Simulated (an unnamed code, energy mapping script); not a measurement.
# EuZn2As2: exchange couplings from total energies, part 2 of 3

Aim: the exchange couplings of EuZn2As2 from the energies of a few collinear orders, and the ordering temperature that they give.

PBE with U = 6 eV on Eu f, ortho-atomic projectors; plane waves, U on orthogonalised atomic orbitals unless named otherwise, collinear spin, no spin–orbit coupling.

So far. Step 4 (Run 1 (parallel; cell A, 10 atoms)): The run ends ferromagnetic.

**5. Order 2: compensated +−, cell A of 10 atoms**

This order reverses 4 of the 6 neighbours at 4.21 Å, 0 of the 2 neighbours at 7.09 Å and 4 of the 6 neighbours at 7.29 Å, counted for an average magnetic atom.

Contents of input.yaml:

```yaml
crystal:
  lattice:
    - [-4.207007071, 0.0, 0.0]
    - [0.0, 0.0, -7.087597453]
    - [1.0e-09, -7.286749994, 0.0]
  atoms:
    - { symbol: Eu, position: [0.5, 0.0, 0.5], spin: 7.0 }
    - { symbol: Eu, position: [0.0, 0.0, 0.0], spin: -7.0 }
    - { symbol: Zn, position: [0.0, 0.63249327, 0.333333334] }
    - { symbol: Zn, position: [0.499999999, 0.63249327, 0.833333334] }
    - { symbol: Zn, position: [0.500000001, 0.36750673, 0.166666666] }
    - { symbol: Zn, position: [0.0, 0.36750673, 0.666666666] }
    - { symbol: As, position: [0.0, 0.26694687, 0.333333334] }
    - { symbol: As, position: [0.499999999, 0.26694687, 0.833333334] }
    - { symbol: As, position: [0.500000001, 0.73305313, 0.166666666] }
    - { symbol: As, position: [0.0, 0.73305313, 0.666666666] }
magnetization:
  spin_polarized: true
kpoints:
  mp_grid: { grid: [7, 5, 4] }
hamiltonian:
  xc: pbe
  hubbard:
    sites:
      - { species: Eu, l: f, u_eff: 6.0 }
      - { site: 0, l: f, u_eff: 6.0, starting_ns: [{ spin: up, occupation_matrix: eu1_major }, { spin: down, occupation_matrix: eu1_minor }] }
      - { site: 1, l: f, u_eff: 6.0, starting_ns: [{ spin: up, occupation_matrix: eu1_minor }, { spin: down, occupation_matrix: eu1_major }] }
    projectors: ortho-atomic
    occupation_matrices:
      eu1_major:
        matrix:
          - [0.995, 0.0, 0.0, 0.0, 0.0, 0.0, 0.001]
          - [0.0, 0.992, 0.0, 0.0, -0.002, 0.0, 0.0]
          - [0.0, 0.0, 0.992, -0.002, 0.0, 0.0, 0.0]
          - [0.0, 0.0, -0.002, 0.992, 0.0, 0.0, 0.0]
          - [0.0, -0.002, 0.0, 0.0, 0.992, 0.0, 0.0]
          - [0.0, 0.0, 0.0, 0.0, 0.0, 0.995, 0.0]
          - [0.001, 0.0, 0.0, 0.0, 0.0, 0.0, 0.992]
      eu1_minor:
        matrix:
          - [0.002, 0.0, 0.0, 0.0, 0.0, 0.0, -0.001]
          - [0.0, 0.001, 0.0, 0.0, 0.0, 0.0, 0.0]
          - [0.0, 0.0, 0.001, 0.0, 0.0, 0.0, 0.0]
          - [0.0, 0.0, 0.0, 0.003, 0.0, 0.0, 0.0]
          - [0.0, 0.0, 0.0, 0.0, 0.003, 0.0, 0.0]
          - [0.0, 0.0, 0.0, 0.0, 0.0, 0.001, 0.0]
          - [-0.001, 0.0, 0.0, 0.0, 0.0, 0.0, 0.002]
scf:
  occupations: { method: fermi_dirac, width: 0.1 }
output:
  eigenvalues: true
  write_density: true
  write_potential: true
  elf: true
  volumetric_format: npy
```

On the command line:

```
$ dft run input.yaml --threads 4 --pin off --max-ram 8192MiB --backend cpu --events-out ev --progress --plain --runs-dir out
```

Numbers of over 12 decimals in the logs are rounded to 6 here.

The log of the run:

```text
[...]
Crystal: 10 atoms, lattice volume = 217.273 Å³
Basis set: ecut = 420 eV, 4205 PW (Γ)
Bands: 94, of which v1, the nominal top of the filled ones, is band 71 counted from 1 (70 counted from 0)
Symmetry: 4 space group operations
[...]
k-points: 44 of 140
[...]
Starting moments: Σ|m| = 14 μB on 2 of 10 sites
Starting magnetic order: antiferromagnet; a translation exchanges its spin sublattices: spin-degenerate at every k-point
[...]
SCF iter   1: F=—  HF=-50238.919967 eV  |F-HF|=—  |Δ(HF+E_count)|=         —  Δρ=1.76e-1 (↑1.76e-1 ↓1.76e-1)  dr2=1.70e1  dr2_m=5.97e1  M=0.000 μB ∫|m|=14.940 μB  β_m=1.00  ethr=3.10e-3  ⟨swp⟩=5.8  Hψ=16523  notcnv=0  defer=24
[...]
SCF iter  10: F=—  HF=-50239.759688 eV  |F-HF|=—  |Δ(HF+E_count)|=   6.70e-2  Δρ=2.82e-4 (↑2.82e-4 ↓2.82e-4)  dr2=7.33e-5  dr2_m=1.41e-4  M=0.000 μB ∫|m|=14.267 μB  β_m=0.30  ethr=1.47e-7  ⟨swp⟩=3.0  Hψ=8071  notcnv=0  defer=479
[...]
spin-set hold released at iteration 10 (site moments contracting): the magnetisation degrees of freedom join the quasi-Newton model from the next iteration; the mixer history was flushed
SCF iter  11: F=—  HF=-50239.790132 eV  |F-HF|=—  |Δ(HF+E_count)|=   3.04e-2  Δρ=2.36e-4 (↑2.36e-4 ↓2.36e-4)  dr2=2.40e-5  dr2_m=1.04e-4  M=0.000 μB ∫|m|=14.267 μB  β_m=0.65  ethr=5.16e-8  ⟨swp⟩=3.0  Hψ=8562  notcnv=0  defer=479
[...]
SCF iter  16: F=-50239.821191 eV  HF=-50239.821191 eV  |F-HF|=9.68e-8  |Δ(HF+E_count)|=   1.02e-6  Δρ=2.14e-6 (↑2.14e-6 ↓2.14e-6)  dr2=7.33e-8  dr2_m=1.46e-9  M=0.000 μB ∫|m|=14.264 μB  ethr=7.04e-11  ⟨swp⟩=13.8  Hψ=21948  notcnv=0
SCF 1 converged in 16 iterations: F = -50239.821191 eV  dr2 = 7.33e-8
[...]
SCF converged after 16 iterations
Magnetization: 0.0000 μB (71.0000 up, 71.0000 down)
Absolute magnetization: 14.2676 μB (∫|ρ↑−ρ↓|, with the PAW one-centre terms)
[...]
Per-site moments (μB) at R_I (Å): [(6.896201, 1.270028), (-6.896201, 1.270028), (0.00204814, 1.044172), (-0.00204814, 1.044172), (-0.00204814, 1.044172), (0.00204814, 1.044172), (-0.00417231, 1.044172), (0.00417231, 1.044172), (0.00417231, 1.044172), (-0.00417231, 1.044172)]
Free energy (F): -50239.821191 eV
[...]
Internal energy: -50239.809976 eV  (E = F + TS)
E sigma→0 (E₀):  -50239.815583 eV
Entropy (-TS):   -0.011216 eV (-1.122 meV/atom)
Fermi energy:    10.658843 eV
[...]
--- Specified on-site occupations, and those of the state reported ---
  electrons in the specified blocks: 13.9260 specified, 13.9288 found
[...]
--- Band table (eV; the first three rows and the last of 88) ---
  k-point 0 ↑: bands = [... 67 lower, 8.9556, 10.5658, 10.5703, 10.5744, 10.8455, 10.9740, 11.2975, 12.3962, ... 19 higher]
  k-point 1 ↑: bands = [... 67 lower, 9.0551, 9.3513, 10.1902, 10.2221, 11.1420, 11.6954, 11.9578, 12.8171, ... 19 higher]
  k-point 2 ↑: bands = [... 67 lower, 9.3120, 9.3795, 9.6891, 9.7042, 11.4827, 11.7439, 12.4882, 12.7357, ... 19 higher]
  k-point 43 ↓: bands = [... 67 lower, 8.9450, 9.2850, 9.3049, 9.6184, 11.6045, 11.8219, 12.4213, 12.7065, ... 19 higher]
Occupation matrices written to <dir>
```

Elapsed: 34 s, on 4 threads of Arm Neoverse V1, shared host; peak memory 1.7 GiB.

Spin moment in the sphere by atom:

```
atom  spin moment in the sphere (μB)
 Eu1                            6.90
 Eu2                           -6.90
 Zn3                            0.00
 Zn4                            0.00
 Zn5                            0.00
 Zn6                            0.00
 As7                            0.00
 As8                            0.00
 As9                            0.00
As10                            0.00
```

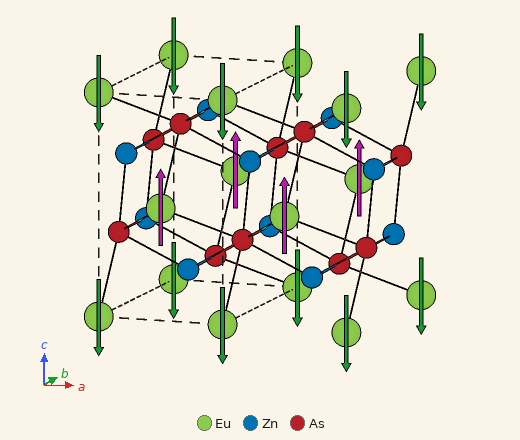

Spin moment in the sphere as arrows, the longest 6.90 μB. Up and down stand for the sign. Arrows give size and sign along the axis of quantisation, drawn up and down the page. The two directions have two colours. 2×1×1 cells are drawn. Some periodic images of atoms are drawn too.

The run ends antiferromagnetic, 3.83 meV a magnetic atom above the parallel order of its cell (energies taken at zero occupation width, not the printed F).

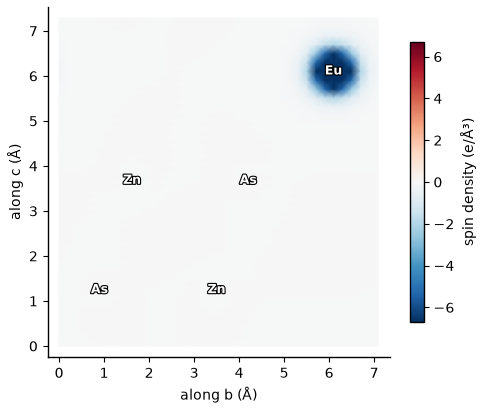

Spin density in the bc plane at fractional x = 0.000, with atoms of Eu and Zn and As within 0.2 Å of it. The map starts off the cell's origin, so that atoms lie inside it.

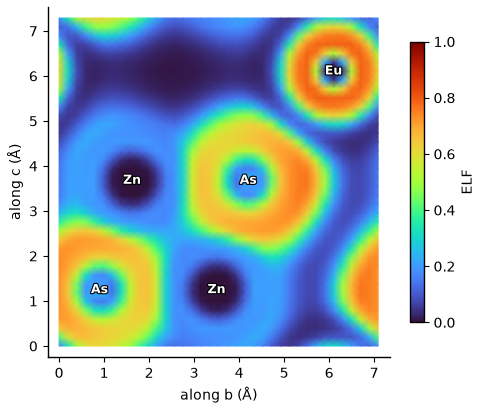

ELF in the bc plane at fractional x = 0.000, with atoms of Eu and Zn and As within 0.2 Å of it. It is the smooth field of the valence electrons, not physical close to the nuclei. The map starts off the cell's origin, so that atoms lie inside it.

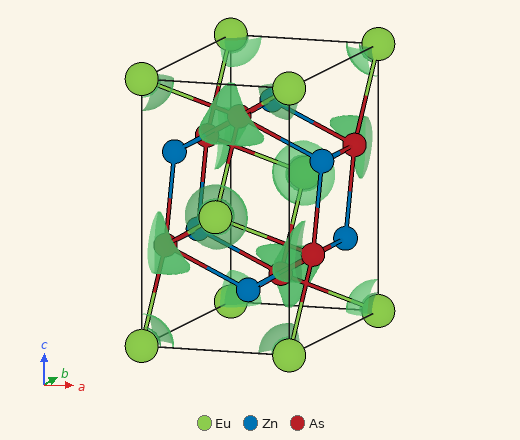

Surface of ELF = 0.72.

**6. Run 3 (parallel; cell B, 10 atoms)**

The parallel order again, as the reference for this cell.

This run holds the same structure in another cell (b 7.088 → 7.287 Å, c 7.287 → 8.242 Å, α 90.0 → 116.2°, β 90.0 → 104.8°).

Contents of input.yaml:

```yaml
crystal:
  lattice:
    - [-4.207007071, 0.0, 0.0]
    - [-1.0e-09, 7.286749994, 0.0]
    - [2.103503536, -3.643374997, -7.087597453]
  atoms:
    - { symbol: Eu, position: [0.0, 0.0, 0.0], spin: 7.0 }
    - { symbol: Eu, position: [0.5, 0.5, 0.0], spin: 7.0 }
    - { symbol: Zn, position: [0.316246634, 0.982913302, 0.63249327] }
    - { symbol: Zn, position: [0.816246635, 0.482913302, 0.63249327] }
    - { symbol: Zn, position: [0.683753366, 0.017086698, 0.36750673] }
    - { symbol: Zn, position: [0.183753365, 0.517086698, 0.36750673] }
    - { symbol: As, position: [0.133473434, 0.800140101, 0.26694687] }
    - { symbol: As, position: [0.633473435, 0.300140102, 0.26694687] }
    - { symbol: As, position: [0.866526565, 0.199859898, 0.73305313] }
    - { symbol: As, position: [0.366526565, 0.699859898, 0.73305313] }
magnetization:
  spin_polarized: true
kpoints:
  mp_grid: { grid: [8, 5, 8] }
hamiltonian:
  xc: pbe
  hubbard:
    sites:
      - { species: Eu, l: f, u_eff: 6.0 }
      - { site: 0, l: f, u_eff: 6.0, starting_ns: [{ spin: up, occupation_matrix: eu1_major }, { spin: down, occupation_matrix: eu1_minor }] }
      - { site: 1, l: f, u_eff: 6.0, starting_ns: [{ spin: up, occupation_matrix: eu1_major }, { spin: down, occupation_matrix: eu1_minor }] }
    projectors: ortho-atomic
    occupation_matrices:
      eu1_major:
        matrix:
          - [0.995, 0.0, 0.0, 0.0, 0.0, 0.0, 0.001]
          - [0.0, 0.992, 0.0, 0.0, -0.002, 0.0, 0.0]
          - [0.0, 0.0, 0.992, -0.002, 0.0, 0.0, 0.0]
          - [0.0, 0.0, -0.002, 0.992, 0.0, 0.0, 0.0]
          - [0.0, -0.002, 0.0, 0.0, 0.992, 0.0, 0.0]
          - [0.0, 0.0, 0.0, 0.0, 0.0, 0.995, 0.0]
          - [0.001, 0.0, 0.0, 0.0, 0.0, 0.0, 0.992]
      eu1_minor:
        matrix:
          - [0.002, 0.0, 0.0, 0.0, 0.0, 0.0, -0.001]
          - [0.0, 0.001, 0.0, 0.0, 0.0, 0.0, 0.0]
          - [0.0, 0.0, 0.001, 0.0, 0.0, 0.0, 0.0]
          - [0.0, 0.0, 0.0, 0.003, 0.0, 0.0, 0.0]
          - [0.0, 0.0, 0.0, 0.0, 0.003, 0.0, 0.0]
          - [0.0, 0.0, 0.0, 0.0, 0.0, 0.001, 0.0]
          - [-0.001, 0.0, 0.0, 0.0, 0.0, 0.0, 0.002]
scf:
  occupations: { method: fermi_dirac, width: 0.1 }
output:
  eigenvalues: true
```

The log of the run:

```text
[...]
Crystal: 10 atoms, lattice volume = 217.273 Å³
Basis set: ecut = 420 eV, 4197 PW (Γ)
Bands: 94, of which v1, the nominal top of the filled ones, is band 71 counted from 1 (70 counted from 0)
Symmetry: 8 space group operations
[...]
k-points: 93 of 320
[...]
Starting moments: Σ|m| = 14 μB on 2 of 10 sites
[...]
k-point 0 ↑: bands = [... 67 lower, 8.7863, 8.7873, 8.8124, 8.8413, 8.9078, 8.9078, 9.7256, 9.8038, ... 19 higher]
  k-point 1 ↑: bands = [... 67 lower, 8.7862, 8.7873, 8.8122, 8.8413, 8.9690, 8.9691, 9.5586, 9.6490, ... 19 higher]
  k-point 2 ↑: bands = [... 67 lower, 8.7851, 8.7874, 8.8095, 8.8412, 9.1203, 9.1204, 9.1509, 9.4527, ... 19 higher]
  k-point 92 ↓: bands = [... 67 lower, 12.7302, 13.0576, 13.5128, 13.7198, 14.3998, 14.9652, 15.4897, 16.1675, ... 19 higher]
Occupation matrices written to <dir>
[key lines of the parts left out:]
SCF converged after 19 iterations
Magnetization: 13.9881 μB (77.9940 up, 64.0060 down)
Free energy (F): -50239.833393 eV
Fermi energy:    10.673700 eV
```

Wall time 2.3 min (4 threads); peak memory 3.1 GiB.

The run ends ferromagnetic. For each magnetic atom its energy differs from the parallel run of the first cell by -2.52 meV, an error that one common reference would have brought in.

**7. Order 4: compensated +−, cell B of 10 atoms**

This order reverses 4 of the 6 neighbours at 4.21 Å, 2 of the 2 neighbours at 7.09 Å and 4 of the 6 neighbours at 7.29 Å, counted for an average magnetic atom.

Edit input.yaml of step 6 so:

```diff
@@ -7,3 +7,3 @@
     - { symbol: Eu, position: [0.0, 0.0, 0.0], spin: 7.0 }
-    - { symbol: Eu, position: [0.5, 0.5, 0.0], spin: 7.0 }
+    - { symbol: Eu, position: [0.5, 0.5, 0.0], spin: -7.0 }
     - { symbol: Zn, position: [0.316246634, 0.982913302, 0.63249327] }
@@ -26,3 +26,3 @@
       - { site: 0, l: f, u_eff: 6.0, starting_ns: [{ spin: up, occupation_matrix: eu1_major }, { spin: down, occupation_matrix: eu1_minor }] }
-      - { site: 1, l: f, u_eff: 6.0, starting_ns: [{ spin: up, occupation_matrix: eu1_major }, { spin: down, occupation_matrix: eu1_minor }] }
+      - { site: 1, l: f, u_eff: 6.0, starting_ns: [{ spin: up, occupation_matrix: eu1_minor }, { spin: down, occupation_matrix: eu1_major }] }
     projectors: ortho-atomic
```

The log of the run:

```text
[...]
Crystal: 10 atoms, lattice volume = 217.273 Å³
Basis set: ecut = 420 eV, 4197 PW (Γ)
Bands: 94, of which v1, the nominal top of the filled ones, is band 71 counted from 1 (70 counted from 0)
Symmetry: 4 space group operations
[...]
k-points: 93 of 320
[...]
Starting moments: Σ|m| = 14 μB on 2 of 10 sites
[...]
k-point 1 ↑: bands = [... 67 lower, 9.5058, 10.0737, 10.4707, 10.4780, 10.8025, 11.2471, 11.7356, 12.3079, ... 19 higher]
  k-point 2 ↑: bands = [... 67 lower, 9.3349, 9.3922, 10.2295, 10.2353, 10.7721, 11.1452, 12.0598, 12.7253, ... 19 higher]
  k-point 92 ↓: bands = [... 67 lower, 8.8869, 9.1060, 9.3062, 9.4257, 11.2395, 11.3477, 12.5237, 12.6199, ... 19 higher]
Occupation matrices written to <dir>
[key lines of the parts left out:]
SCF converged after 14 iterations
Magnetization: 0.0000 μB (71.0000 up, 71.0000 down)
Free energy (F): -50239.824623 eV
Fermi energy:    10.662195 eV
```

Elapsed: 97 s, on 4 threads; peak memory 3.1 GiB.

The run ends antiferromagnetic, 4.15 meV a magnetic atom above the parallel order of its cell (energies taken at zero occupation width, not the printed F).

**8. Order 5: parallel, cell C of 15 atoms**

A new cell needs its own zero of energy.

Contents of input.yaml:

```yaml
crystal:
  lattice:
    - [0.0, 0.0, -7.087597453]
    - [-1.0e-09, 7.286749994, 0.0]
    - [6.310510607, -3.643374997, 0.0]
  atoms:
    - { symbol: Eu, position: [0.0, 0.0, 0.0], spin: 7.0 }
    - { symbol: Eu, position: [0.0, 0.333333333, 0.666666667], spin: 7.0 }
    - { symbol: Eu, position: [0.0, 0.666666667, 0.333333333], spin: 7.0 }
    - { symbol: Zn, position: [0.63249327, 0.333333333, 0.333333334] }
    - { symbol: Zn, position: [0.63249327, 0.666666667, 0.0] }
    - { symbol: Zn, position: [0.63249327, 0.0, 0.666666667] }
    - { symbol: Zn, position: [0.36750673, 0.333333333, 0.0] }
    - { symbol: Zn, position: [0.36750673, 0.666666667, 0.666666666] }
    - { symbol: Zn, position: [0.36750673, 0.0, 0.333333333] }
    - { symbol: As, position: [0.26694687, 0.333333333, 0.333333334] }
    - { symbol: As, position: [0.26694687, 0.666666667, 0.0] }
    - { symbol: As, position: [0.26694687, 0.0, 0.666666667] }
    - { symbol: As, position: [0.73305313, 0.333333333, 0.0] }
    - { symbol: As, position: [0.73305313, 0.666666667, 0.666666666] }
    - { symbol: As, position: [0.73305313, 0.0, 0.333333333] }
magnetization:
  spin_polarized: true
kpoints:
  mp_grid: { grid: [5, 5, 5] }
hamiltonian:
  xc: pbe
  hubbard:
    sites:
      - { species: Eu, l: f, u_eff: 6.0 }
      - { site: 0, l: f, u_eff: 6.0, starting_ns: [{ spin: up, occupation_matrix: eu1_major }, { spin: down, occupation_matrix: eu1_minor }] }
      - { site: 1, l: f, u_eff: 6.0, starting_ns: [{ spin: up, occupation_matrix: eu1_major }, { spin: down, occupation_matrix: eu1_minor }] }
      - { site: 2, l: f, u_eff: 6.0, starting_ns: [{ spin: up, occupation_matrix: eu1_major }, { spin: down, occupation_matrix: eu1_minor }] }
    projectors: ortho-atomic
    occupation_matrices:
      eu1_major:
        matrix:
          - [0.995, 0.0, 0.0, 0.0, 0.0, 0.0, 0.001]
          - [0.0, 0.992, 0.0, 0.0, -0.002, 0.0, 0.0]
          - [0.0, 0.0, 0.992, -0.002, 0.0, 0.0, 0.0]
          - [0.0, 0.0, -0.002, 0.992, 0.0, 0.0, 0.0]
          - [0.0, -0.002, 0.0, 0.0, 0.992, 0.0, 0.0]
          - [0.0, 0.0, 0.0, 0.0, 0.0, 0.995, 0.0]
          - [0.001, 0.0, 0.0, 0.0, 0.0, 0.0, 0.992]
      eu1_minor:
        matrix:
          - [0.002, 0.0, 0.0, 0.0, 0.0, 0.0, -0.001]
          - [0.0, 0.001, 0.0, 0.0, 0.0, 0.0, 0.0]
          - [0.0, 0.0, 0.001, 0.0, 0.0, 0.0, 0.0]
          - [0.0, 0.0, 0.0, 0.003, 0.0, 0.0, 0.0]
          - [0.0, 0.0, 0.0, 0.0, 0.003, 0.0, 0.0]
          - [0.0, 0.0, 0.0, 0.0, 0.0, 0.001, 0.0]
          - [-0.001, 0.0, 0.0, 0.0, 0.0, 0.0, 0.002]
scf:
  occupations: { method: fermi_dirac, width: 0.1 }
output:
  eigenvalues: true
```

The log of the run:

```text
[...]
Crystal: 15 atoms, lattice volume = 325.910 Å³
Basis set: ecut = 420 eV, 6335 PW (Γ)
Bands: 141, of which v1, the nominal top of the filled ones, is band 107 counted from 1 (106 counted from 0)
Symmetry: 36 space group operations
[...]
k-points: 19 of 125
[...]
Starting moments: Σ|m| = 21 μB on 3 of 15 sites
[...]
k-point 1 ↑: bands = [... 103 lower, 8.7831, 8.7906, 8.7942, 8.7981, 8.8040, 8.8058, 8.8166, 8.8173, ... 30 higher]
  k-point 2 ↑: bands = [... 103 lower, 8.7891, 8.7924, 8.7926, 8.8019, 8.8381, 8.8525, 8.8842, 8.8926, ... 30 higher]
  k-point 18 ↓: bands = [... 103 lower, 13.2242, 13.3281, 13.3281, 13.6966, 13.6966, 14.9445, 14.9445, 14.9675, ... 30 higher]
Occupation matrices written to <dir>
[key lines of the parts left out:]
SCF converged after 15 iterations
Magnetization: 20.9794 μB (116.9897 up, 96.0103 down)
Free energy (F): -75359.753411 eV
Fermi energy:    10.685477 eV
```

It took 70 s on 4 threads; peak memory 2.4 GiB; 4.6 min of CPU time.

The run ends ferromagnetic. For each magnetic atom its energy differs from the parallel run of the first cell by -3.61 meV, an error that one common reference would have brought in.

**9. Order 6: uncompensated ++−, cell C of 15 atoms**

This order reverses 4 of the 6 neighbours at 4.21 Å, 0 of the 2 neighbours at 7.09 Å and 0 of the 6 neighbours at 7.29 Å, counted for an average magnetic atom.

Edit input.yaml of step 8 so:

```diff
@@ -8,3 +8,3 @@
     - { symbol: Eu, position: [0.0, 0.333333333, 0.666666667], spin: 7.0 }
-    - { symbol: Eu, position: [0.0, 0.666666667, 0.333333333], spin: 7.0 }
+    - { symbol: Eu, position: [0.0, 0.666666667, 0.333333333], spin: -7.0 }
     - { symbol: Zn, position: [0.63249327, 0.333333333, 0.333333334] }
@@ -32,3 +32,3 @@
       - { site: 1, l: f, u_eff: 6.0, starting_ns: [{ spin: up, occupation_matrix: eu1_major }, { spin: down, occupation_matrix: eu1_minor }] }
-      - { site: 2, l: f, u_eff: 6.0, starting_ns: [{ spin: up, occupation_matrix: eu1_major }, { spin: down, occupation_matrix: eu1_minor }] }
+      - { site: 2, l: f, u_eff: 6.0, starting_ns: [{ spin: up, occupation_matrix: eu1_minor }, { spin: down, occupation_matrix: eu1_major }] }
     projectors: ortho-atomic
```

The log of the run:

```text
[...]
Crystal: 15 atoms, lattice volume = 325.910 Å³
Basis set: ecut = 420 eV, 6335 PW (Γ)
Bands: 141, of which v1, the nominal top of the filled ones, is band 107 counted from 1 (106 counted from 0)
Symmetry: 12 space group operations
[...]
k-points: 19 of 125
[...]
Starting moments: Σ|m| = 21 μB on 3 of 15 sites
[...]
k-point 1 ↑: bands = [... 103 lower, 8.8242, 8.8628, 8.9518, 8.9695, 9.5046, 10.0729, 10.4795, 11.6830, ... 30 higher]
  k-point 2 ↑: bands = [... 103 lower, 8.9034, 8.9037, 8.9117, 8.9674, 9.3071, 9.4479, 10.0518, 11.2539, ... 30 higher]
  k-point 18 ↓: bands = [... 103 lower, 11.4073, 11.8348, 11.8478, 12.6112, 12.6323, 12.6619, 13.0243, 13.1534, ... 30 higher]
Occupation matrices written to <dir>
[key lines of the parts left out:]
SCF converged after 17 iterations
Magnetization: 6.9921 μB (109.9960 up, 103.0040 down)
Free energy (F): -75359.739067 eV
Fermi energy:    10.677077 eV
```

Elapsed: 84 s, on 4 threads; peak memory 2.4 GiB; 5.6 min of CPU time.

The run ends ferrimagnetic, 4.59 meV a magnetic atom above the parallel order of its cell (energies taken at zero occupation width, not the printed F).

[end of part 2 of 3]

[Logs and program files are shortened in this print: banners, set-up blocks, solver, clock and traceback lines can be left out without a mark of their own.]

[Logs are printed without paths, hosts, clocks, repeated set-up lines and the standing remarks that a program may print on its own settings, such as how far it seeks lower states.]

[Hosts, paths, dates, database ids (printed as entryN), source tags and the programs' standing remarks are cut or masked in the printed files.]

[Where a cell is said to come from a database of computed structures, the database is the Materials Project.]
